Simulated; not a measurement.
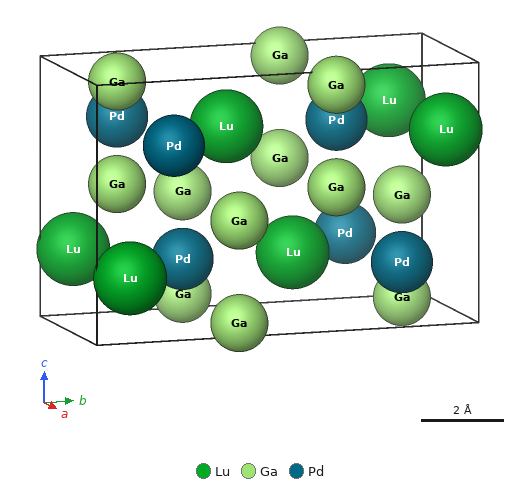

Fig. 1: The input geometry (spheres-only view of the cell 2 times as large as that of the calculation, set on its symmetry axes, seen slightly off an axis).

# Single-point calculation of LuGa2Pd

- system: LuGa2Pd (Cmcm, 8 atoms in the cell)
- method: DFT PBEsol, scalar-relativistic, plane waves, PAW, no spin polarisation

The structure derives from a Materials Project entry.

The input
```yaml
crystal:
  lattice:
    - [-4.34539276, 0.0, 0.0]
    - [2.17269638, -4.97126346, 0.0]
    - [0.0, 0.0, 6.50959196]
  atoms:
    - { symbol: Lu, position: [0.08677496, 0.17354993, 0.75] }
    - { symbol: Lu, position: [0.91322503, 0.82645007, 0.25] }
    - { symbol: Ga, position: [0.37292898, 0.74585796, 0.94708883] }
    - { symbol: Ga, position: [0.62707102, 0.25414204, 0.05291117] }
    - { symbol: Ga, position: [0.37292898, 0.74585796, 0.55291117] }
    - { symbol: Ga, position: [0.62707102, 0.25414204, 0.44708883] }
    - { symbol: Pd, position: [0.79846258, 0.59692516, 0.75] }
    - { symbol: Pd, position: [0.20153742, 0.40307484, 0.25] }
basis:
  ecutwfc: 420
  fft_grid_basis: typed
kpoints:
  mp_grid: { grid: [8, 8, 6] }
hamiltonian:
  xc: pbesol
  pseudopotentials: { kind: paw }
scf:
  occupations: { method: gaussian, width: 0.05 }
output:
  forces: true
  stress: true
  eigenvalues: true
  bader: true
  write_density: true
  volumetric_format: npy
```

Run on 2 threads of Arm Neoverse N1, 98 GiB of memory available, shared host.

Run as:
```bash
dft run input.yaml --threads 2 --pin off --max-ram 4096MiB --backend cpu --events-out ev --progress --plain --runs-dir out
```

Log
```
Engine: dft, aarch64-unknown-linux-gnu
Pseudopotentials: kind: paw
Pseudopotential: Lu, paw, valence charge 25, recommended cutoff 420 eV (normal), Lu.paw
Pseudopotential: Ga, paw, valence charge 13, recommended cutoff 420 eV (normal), Ga.paw
Pseudopotential: Pd, paw, valence charge 18, recommended cutoff 420 eV (normal), Pd.paw
Functional definition: PBEsol
  exchange = pbesol_x
  correlation = pbesol_c
Crystal: 8 atoms, lattice volume = 140.621 Å³
Basis set: ecut = 420 eV, 2743 PW (Γ), exchange–correlation on 60×80×90 points (8 copies of the dense FFT grid, shifted against one another)
Bands: 83, of which v1, the nominal top of the filled ones, is band 69 counted from 1 (68 counted from 0)
Symmetry: 8 space group operations
Space group: Cmcm (ITA 63), of the structure as read, at distance tolerance 5.2e-5 Å
k-points: 84 of 384
Non-local potential: Lu, projectors of the file, l = 0: 3, l = 1: 2, l = 2: 2, l = 3: 3
Non-local potential: Ga, projectors of the file, l = 0: 2, l = 1: 2, l = 2: 3, l = 3: 1
Non-local potential: Pd, projectors of the file, l = 0: 2, l = 1: 2, l = 2: 2, l = 3: 1
PAW form: soft (Blöchl's): semilocal exchange-correlation on the pseudo side does not see the compensation charge
PAW frozen core: Lu, regenerated for the run's functional, and the local potential with it (the file was generated under x = pbe(κ = 0.804, μ = 0.2195149727645171), c = pbe(β = 0.06672455060314922))
PAW frozen core: Ga, regenerated for the run's functional, and the local potential with it (the file was generated under x = pbe(κ = 0.804, μ = 0.2195149727645171), c = pbe(β = 0.06672455060314922))
PAW frozen core: Pd, regenerated for the run's functional, and the local potential with it (the file was generated under x = pbe(κ = 0.804, μ = 0.2195149727645171), c = pbe(β = 0.06672455060314922))
PAW one-centre angular grid: Lu, 590 points (default); XC on 64 Gauss nodes
PAW one-centre angular grid: Ga, 590 points (default); XC on 64 Gauss nodes
PAW one-centre angular grid: Pd, 590 points (default); XC on 64 Gauss nodes
Initial density: superposition of atomic densities (neutral atoms: chi_scale 0, normalization atom), corrected by the library's trained network
Initial wavefunctions: pseudopotential atomic-orbital guess
Functional: x = pbesol(κ = 0.804, μ = 0.12345679012345678), c = pbesol(β = 0.046)
SCF iter   1: F=—  HF=-58015.554563 eV  |F-HF|=—  |Δ(HF+E_count)|=         —  Δρ=5.70e-3  dr2=4.37e-2  ethr=1.77e-3  ⟨swp⟩=6.0  Hψ=27790  notcnv=0  defer=88
preconditioner: auto → Kerker (q_TF=auto, 2.720 Å⁻¹)  [metal: Δε(μ)=0.026 eV  Ē_g=13.611 eV  σ=0.050 eV  W_gap=0.27  n_scr=52 (ndim 8)  ℏωp=34.0 eV  f_vac=0.000  D(μ)=2.49/eV (n_scr^D=12)]
SCF iter   2: F=—  HF=-58015.538346 eV  |F-HF|=—  |Δ(HF+E_count)|=   1.62e-2  Δρ=2.34e-3  dr2=7.74e-3  ethr=3.16e-5  ⟨swp⟩=2.6  Hψ=14647  notcnv=0  defer=488
SCF iter   3: F=—  HF=-58015.537851 eV  |F-HF|=—  |Δ(HF+E_count)|=   4.95e-4  Δρ=9.13e-4  dr2=1.25e-3  ethr=5.61e-6  ⟨swp⟩=2.0  Hψ=11992  notcnv=0  defer=488
SCF iter   4: F=—  HF=-58015.537346 eV  |F-HF|=—  |Δ(HF+E_count)|=   5.04e-4  Δρ=5.85e-4  dr2=5.30e-4  ethr=9.09e-7  ⟨swp⟩=2.9  Hψ=13834  notcnv=0  defer=488
SCF iter   5: F=—  HF=-58015.537217 eV  |F-HF|=—  |Δ(HF+E_count)|=   1.29e-4  Δρ=2.43e-4  dr2=1.41e-4  ethr=3.84e-7  ⟨swp⟩=2.1  Hψ=10428  notcnv=0  defer=488
SCF iter   6: F=—  HF=-58015.537195 eV  |F-HF|=—  |Δ(HF+E_count)|=   2.28e-5  Δρ=8.15e-5  dr2=1.37e-5  ethr=1.02e-7  ⟨swp⟩=2.7  Hψ=12053  notcnv=0  defer=488
SCF iter   7: F=—  HF=-58015.537190 eV  |F-HF|=—  |Δ(HF+E_count)|=   4.42e-6  Δρ=4.77e-5  dr2=3.24e-6  ethr=9.90e-9  ⟨swp⟩=2.0  Hψ=12141  notcnv=0  defer=488
SCF iter   8: F=—  HF=-58015.537189 eV  |F-HF|=—  |Δ(HF+E_count)|=   1.43e-6  Δρ=1.43e-5  dr2=2.73e-7  ethr=2.35e-9  ⟨swp⟩=2.9  Hψ=13504  notcnv=0  defer=488
SCF iter   9: F=-58015.537189 eV  HF=-58015.537189 eV  |F-HF|=2.19e-8  |Δ(HF+E_count)|=   1.12e-7  Δρ=5.26e-6  dr2=2.71e-8  ethr=7.25e-11  ⟨swp⟩=12.1  Hψ=46779  notcnv=0
SCF 1 converged in 9 iterations: F = -58015.537189 eV  dr2 = 2.71e-8
  greatest PAW one-centre occupation: 0.999 electrons in one spin orbital (limit 2), on the Pd atom at site 7 (counted from 0), in its partial waves of l = 0
SCF converged after 9 iterations
Free energy (F): -58015.537189 eV
Harris-Foulkes:  -58015.537189 eV  (|F-HF|=2.19e-8)
Internal energy: -58015.533640 eV  (E = F + TS)
E sigma→0 (E₀):  -58015.535414 eV
Entropy (-TS):   -0.003549 eV (-0.444 meV/atom)
Fermi energy:    15.285220 eV
--- Per-component energies (eV) ---
  E_band       = -244.956197
  E_kinetic    = 2335.153466
  E_local      = -23208.492047  (includes V_loc(G=0)·N_el)
  E_nonlocal   = 3295.662560
  E_hartree    = 10052.845444
  E_xc         = -1049.703499
  E_vxc        = -1179.333505  (∫ρ·V_xc dr)
  E_paw        = -29671.070392  (= ΣΔE_a)
  E_vpaw       = -1593.653509  (= ΣTr[D̂ρ^β])
  E_aug_tail   = -0.000046  (compensation charges beyond the density's cutoff)
  E_ewald      = -19776.370421
  E_core_change = 6.441295  (= ΣΔE_core)
  E_smearing   = -0.003549  (= −TS)
  E_closure    = 0.000000  (closes the sum)
  Σ components = -58015.537189   (vs F -58015.537189, Δ=0.00e0)
--- Forces (eV/Å), atoms counted from 1 ---
  atom   1  Lu     0.00000000    -0.01589631     0.00000000
  atom   2  Lu     0.00000000     0.01589631     0.00000000
  atom   3  Ga     0.00000000     0.05301356     0.05912600
  atom   4  Ga     0.00000000    -0.05301356    -0.05912600
  atom   5  Ga     0.00000000     0.05301356    -0.05912600
  atom   6  Ga     0.00000000    -0.05301356     0.05912600
  atom   7  Pd     0.00000000     0.01556188     0.00000000
  atom   8  Pd     0.00000000    -0.01556188     0.00000000
  max |Σ_I F_I| component: 4.16e-17 eV/Å
--- Stress (GPa, compression-positive) ---
       -2.226132       0.000000       0.000000
        0.000000      -1.586177       0.000000
        0.000000       0.000000      -1.858883
  P = ⅓ Tr σ = -1.8904 GPa (-18.904 kbar)
--- Band table (eV; the first three rows and the last of 84) ---
  k-point 0: bands = ["-69.5963", "-69.5962", "-40.8198", "-40.8157", "-35.3471", "-35.3462", "-35.3445", "-35.3444", "-35.3387", "-35.3361", "-11.6175", "-11.5162", "-11.5096", "-11.5030", "-11.5014", "-11.4871", "0.5072", "0.5541", "0.6172", "0.6363", "0.6383", "0.6531", "0.6640", "0.7205", "0.7353", "0.7493", "0.7527", "0.7808", "0.7834", "0.8078", "0.8273", "0.8288", "0.8438", "0.8455", "0.9040", "0.9477", "5.1610", "8.1660", "8.6203", "10.2641", "10.2974", "10.3482", "10.3558", "10.3732", "10.3843", "10.3855", "10.3879", "10.3914", "10.3973", "10.3996", "10.4076", "10.4171", "10.4265", "10.7722", "10.8417", "10.9568", "11.2068", "11.3909", "11.4488", "11.6294", "12.0226", "12.0348", "12.3335", "13.1681", "13.2313", "14.1446", "14.4353", "14.8641", "15.4716", "15.4780", "15.8407", "16.6809", "17.3159", "17.6143", "17.8111", "18.2346", "19.3426", "19.7433", "20.0256", "20.1665", "20.8707", "20.9977", "21.6923"]
  k-point 1: bands = ["-69.5963", "-69.5962", "-40.8195", "-40.8160", "-35.3471", "-35.3462", "-35.3445", "-35.3444", "-35.3385", "-35.3362", "-11.6120", "-11.5252", "-11.5152", "-11.5024", "-11.4938", "-11.4866", "0.5133", "0.5593", "0.6090", "0.6387", "0.6448", "0.6517", "0.6601", "0.7145", "0.7240", "0.7466", "0.7682", "0.7822", "0.7857", "0.8020", "0.8288", "0.8381", "0.8431", "0.8465", "0.9002", "0.9403", "5.2703", "7.5613", "9.0751", "10.1849", "10.3141", "10.3553", "10.3572", "10.3722", "10.3840", "10.3897", "10.3909", "10.3918", "10.3965", "10.3998", "10.4065", "10.4172", "10.4316", "10.5848", "10.8498", "11.2375", "11.2488", "11.3515", "11.6085", "11.6483", "11.8913", "12.0723", "12.4689", "13.1682", "13.2452", "14.0893", "14.3507", "14.4612", "15.2705", "15.8242", "16.0542", "16.7579", "17.3959", "17.9602", "18.0490", "18.1076", "18.8819", "19.5015", "19.6706", "20.6772", "20.7167", "20.8934", "21.7282"]
  k-point 2: bands = ["-69.5963", "-69.5962", "-40.8187", "-40.8167", "-35.3469", "-35.3464", "-35.3445", "-35.3445", "-35.3380", "-35.3367", "-11.5965", "-11.5486", "-11.5125", "-11.5051", "-11.4875", "-11.4855", "0.5295", "0.5643", "0.6043", "0.6356", "0.6492", "0.6531", "0.6579", "0.6879", "0.7306", "0.7417", "0.7821", "0.7856", "0.7888", "0.7946", "0.8328", "0.8411", "0.8505", "0.8530", "0.8936", "0.9214", "5.5925", "6.7865", "9.4694", "9.9741", "10.3465", "10.3573", "10.3675", "10.3686", "10.3817", "10.3914", "10.3952", "10.3956", "10.3959", "10.4050", "10.4053", "10.4165", "10.4436", "10.4851", "10.9002", "11.2228", "11.3692", "11.5982", "11.7092", "11.7228", "11.8778", "11.9763", "12.8510", "13.1668", "13.2885", "13.9358", "14.1528", "14.3359", "14.8517", "15.5699", "16.5976", "17.2507", "17.4587", "17.9508", "18.2653", "18.4978", "18.7764", "19.1570", "19.6788", "20.2811", "20.3128", "20.8799", "21.4945"]
  k-point 83: bands = ["-69.5963", "-69.5963", "-40.8176", "-40.8176", "-35.3474", "-35.3474", "-35.3441", "-35.3441", "-35.3372", "-35.3372", "-11.5724", "-11.5724", "-11.5368", "-11.5368", "-11.4845", "-11.4845", "0.5455", "0.5455", "0.6166", "0.6166", "0.6433", "0.6433", "0.6772", "0.6772", "0.6982", "0.6982", "0.7997", "0.7997", "0.8180", "0.8180", "0.8244", "0.8244", "0.8681", "0.8681", "0.9100", "0.9100", "7.3667", "7.3667", "9.1327", "9.1327", "10.3725", "10.3725", "10.3850", "10.3850", "10.3913", "10.3913", "10.3919", "10.3919", "10.3973", "10.3973", "10.4038", "10.4038", "10.4195", "10.4195", "10.8633", "10.8633", "11.4019", "11.4019", "11.7561", "11.7561", "12.0371", "12.0371", "12.4265", "12.4265", "12.7128", "12.7128", "13.9135", "13.9135", "15.2036", "15.2036", "16.1826", "16.1826", "18.2902", "18.2902", "18.5455", "18.5455", "18.9428", "18.9428", "20.4669", "20.4669", "21.3951", "21.3951", "21.9713"]
--- Bader charges: 8 sites ---
  site symbol  charge [e]  shift [e]
     0     Lu      1.5140     0.0000
     1     Lu      1.5140     0.0000
     2     Ga     -0.1778     0.0004
     3     Ga     -0.1778     0.0004
     4     Ga     -0.1778     0.0004
     5     Ga     -0.1778     0.0004
     6     Pd     -1.1584     0.0008
     7     Pd     -1.1584     0.0008
  estimated error of the sums over rays = 8.1e-4 e
```

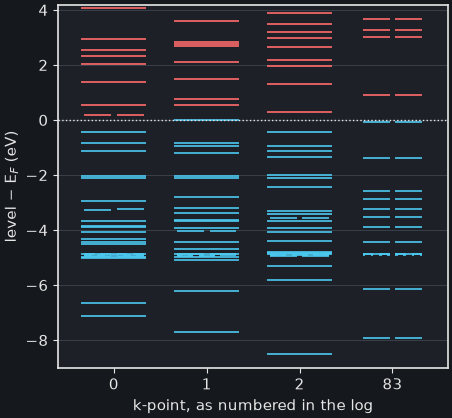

Fig. 2: Kohn–Sham levels near the Fermi level (dotted) at the few k-points that the log prints; levels within 0.02 eV of each other stand side by side. The system is metallic on the full mesh.

Key numbers

```json
{"quantity": "outcome", "value": "converged"}
{"quantity": "space group (tolerance 0.01 Å)", "value": "Cmcm (63)"}
{"quantity": "electrons treated", "value": "138"}
{"quantity": "free energy", "value": "−58015.5372 eV"}
{"quantity": "Fermi energy", "value": "15.285 eV"}
{"quantity": "gap on the k-point mesh", "value": "none (metallic)"}
{"quantity": "pressure", "value": "−1.89 GPa"}
{"quantity": "largest force (length of the vector)", "value": "0.079 eV/Å"}
{"quantity": "wall time", "value": "2 min (CPU time 4 min)"}
{"quantity": "peak memory", "value": "0.93 GiB"}
```
